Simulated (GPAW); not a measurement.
# Cost against accuracy in the optics of MnS, part 2 of 2

Settings are changed, step by step, from a base run on MnS.

GPAW 26.7.0; DFT, PBE, plane-wave PAW (GPAW data sets), scalar-relativistic, RPA, optical limit.

So far. Step 6 (Carrier damping, 0.4 eV): The conductivity's main peak above 1 eV hardly moves (4.186 to 4.185 eV) and the centre of weight of the strongest loss peak stays at 20.1 eV, at about the same cost with the bands' step included (this step alone took 2.5 min, against 2.5 min). The two runs hold different numbers of directions, so their times don't compare closely.

### Step 8. Coarser mesh, 12×12×12

The spectrum is a sum over the zone, so the mesh is the first thing to converge.

This step: DFT, PBE, plane-wave PAW (GPAW data sets), scalar-relativistic, bands at fixed density (GPAW 26.7.0).

nscf.py

```python
from ase.dft.bandgap import bandgap
from gpaw import GPAW, FermiDirac

calc = GPAW('gs.gpw').fixed_density(kpts={'size': (12, 12, 12), 'gamma': True}, nbands=36, convergence={'bands': 30},
                                    occupations=FermiDirac(0.05), txt='nscf.txt')
print('gap (eV)', bandgap(calc, output=None)[0])
print('direct gap (eV)', bandgap(calc, direct=True, output=None)[0])
print('top band over the Fermi level (eV)', min(calc.get_eigenvalues(kpt=k)[29] for k in range(len(calc.get_ibz_k_points()))) - calc.get_fermi_level())
calc.write('full.gpw', mode='all')
```

Started as:

```bash
> OMP_NUM_THREADS=1 python nscf.py
```

Numbers of over 12 decimals in the logs are rounded to 6 here.

Log:

```text
Diagonalizing LCAO Hamiltonian
Converting LCAO to pw mode
convergence criteria:
- Maximum integral of absolute [eigenst]ate change: 4e-08 eV^2 / valence electron
maximum number of iterations: 150

SCF iterations
|iter     |      energy | eigst |  dens |  magmom |
|iter:   1||             | +3.00 |       |  +4.6451|
|iter:   2||             | +1.23 |       |  +4.6451|
|iter:   3||             | -0.20 |       |  +4.6451|
[...]
|iter:   8||             | -6.41 |       |  +4.6451|
|iter:   9||             | -7.27 |       |  +4.6451|
|iter:  10||             | -7.97c|       |  +4.6451|
SCF steps: 10
  __  _  _
 | _ |_)|_||  |
 |__||  | ||/\| - 26.7.0

Versions:
  Python: 3.12.14
  ASE:    3.29.0
  Numpy:  2.5.5
  Scipy:  1.18.1
  Libxc:  7.0.0

Input parameters:
  mode=PW(ecut=450.000000),
  convergence={'bands': 30},
  gpts=array([18, 18, 18]),
  kpts=MonkhorstPack(size=(12, 12, 12), gamma=True),
  maxiter=150,
  nbands=36,
  occupations=Occupations(name='fermi-dirac', width=0.05, fixmagmom=False),
  parallel={},
  xc=XC(name='PBE')

--- standard output ---
gap (eV) 0.0
direct gap (eV) 0.0
top band over the Fermi level (eV) 25.079461
```

Wall time 3.4 min (1 thread of Arm Neoverse V1, shared host); peak memory 0.35 GiB.

### Step 9. Dielectric function on the coarser mesh, 12×12×12

This step: DFT, PBE, plane-wave PAW (GPAW data sets), scalar-relativistic, RPA, optical limit (GPAW 26.7.0).

df.py

```python
from gpaw.response.df import DielectricFunction

df = DielectricFunction('full.gpw', frequencies={'type': 'nonlinear', 'domega0': 0.03, 'omega2': 8},
                        ecut=80,
                        eta=0.2,
                        nbands=30,
                        rate=0.05,
                        txt='df.txt')
for direction in ['x']:
    df.get_dielectric_function(xc='RPA', direction=direction, filename=f'df_{direction}.csv')
```

Started as:

```bash
> OMP_NUM_THREADS=1 python df.py
```

Log:

```text
Using integrator: PointIntegrator
NonLinearFrequencyDescriptor(from 0.000 to 114.687 eV, 552 points)
Nonperiodic BCs:  [False False False]
Using integrator: PointIntegrator
NonLinearFrequencyDescriptor(from 0.000 to 114.687 eV, 552 points)
Nonperiodic BCs:  [False False False]
Using integrator: PointIntegrator

Calculating chi0 body with:
    Ground state adapter containing:
    Number of spins: 2
    Number of kpoints: 1728
    Number of irreducible kpoints: 189
    Number of completely occupied states: 8
    Number of partially occupied states: 13

[...]
Integral kind: spectral function wings

Calculating drude chi0 with:
    Number of frequency points:552
    Plasma frequency decay rate: 0.05 eV

    Ground state adapter containing:
    Number of spins: 2
    Number of kpoints: 1728
    Number of irreducible kpoints: 189
    Number of completely occupied states: 8
    Number of partially occupied states: 13

Symmetries of q_c:
    Direct symmetries (Uq -> q): 12
    Indirect symmetries (TUq -> q): 0
In total 12 allowed symmetries.

189 groups of equivalent kpoints. 89.0625% reduction.

Integral kind: intraband
Plasma frequency:
[[4.93-0.j 0.  -0.j 0.  +0.j]
 [0.  -0.j 4.93-0.j 0.  +0.j]
 [0.  +0.j 0.  +0.j 5.02+0.j]]
```

Wall time 49 s (1 thread); peak memory 0.33 GiB.

This step gave:

| Item | Value |
| --- | --- |
| centre of weight of the strongest loss peak in the window | 20.16 eV |

The sum runs over mesh points 0.18 Å⁻¹ apart with no interpolation, so peaks are partly noise of the mesh, and the Drude plasma energy, a sum over the Fermi surface, isn't converged.

The runs together. The Im ε by photon energy; read off at these points:

| photon energy (eV) | base run | dielectric function on the coarser mesh, 12×12×12 |
| --- | --- | --- |
| 2.0 | 1.49 | 1.63 |
| 4.0 | 10.7 | 9.83 |
| 4.5 | 9.62 | 10.9 |
| 6.0 | 5.70 | 5.76 |
| 8.0 | 4.21 | 4.11 |
| 10.0 | 2.73 | 2.77 |
| 12.0 | 2.06 | 2.02 |
| 14.0 | 1.27 | 1.26 |
| 16.0 | 0.764 | 0.780 |
| 18.0 | 0.574 | 0.577 |
| 20.0 | 0.525 | 0.508 |
| 22.0 | 0.371 | 0.373 |
| 24.0 | 0.203 | 0.193 |

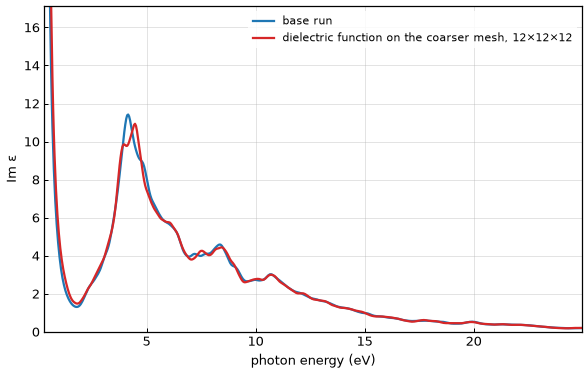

Im ε, plotted against photon energy.

The centre of weight of the strongest loss peak goes from 20.1 to 20.2 eV, in 32 % of the base run's time with the bands' step included (this step alone took 49 s, against 2.5 min). The two runs hold different numbers of directions, so their times don't compare closely.

### Step 10. Summary of results

| Item | Value |
| --- | --- |
| main peak of the optical conductivity above 1 eV, first axis | 4.19 eV |
| centre of weight of the strongest loss peak in the window, first axis | 20.1 eV |

In words: The centre of weight of the loss peak changes by under 1 % in “dielectric function on the coarser mesh, 12×12×12”, “broadening, 0.02 eV” and “carrier damping, 0.4 eV”. The carriers' damping of 0.05 eV is typed, not computed; it shapes the response at the lowest energies. The magnetic state comes from one start and need not be the lowest. The sum runs over mesh points, so small or evenly spaced maxima can still be ripples of the mesh. The curves end at 25 eV, about where the summed bands run out. In this version of GPAW the matrix elements of the optical limit are incomplete, which can lower ε − 1 by up to a tenth where first-row anions or d states rule, and shift it by more in d metals. GPAW's carrier term has the form −ωp²/(ω + i·rate)², which damps like twice the rate and fails at low energy, so the curves leave the lowest energies out.

[Machine, clock and banner lines and Python warnings are left out of the logs.]

[Logs are printed without paths, hosts, clocks, repeated set-up lines and the standing remarks that a program may print on its own settings, such as how far it seeks lower states.]

[Hosts, paths, dates, database ids (printed as entryN), source tags and the programs' standing remarks are cut or masked in the printed files.]
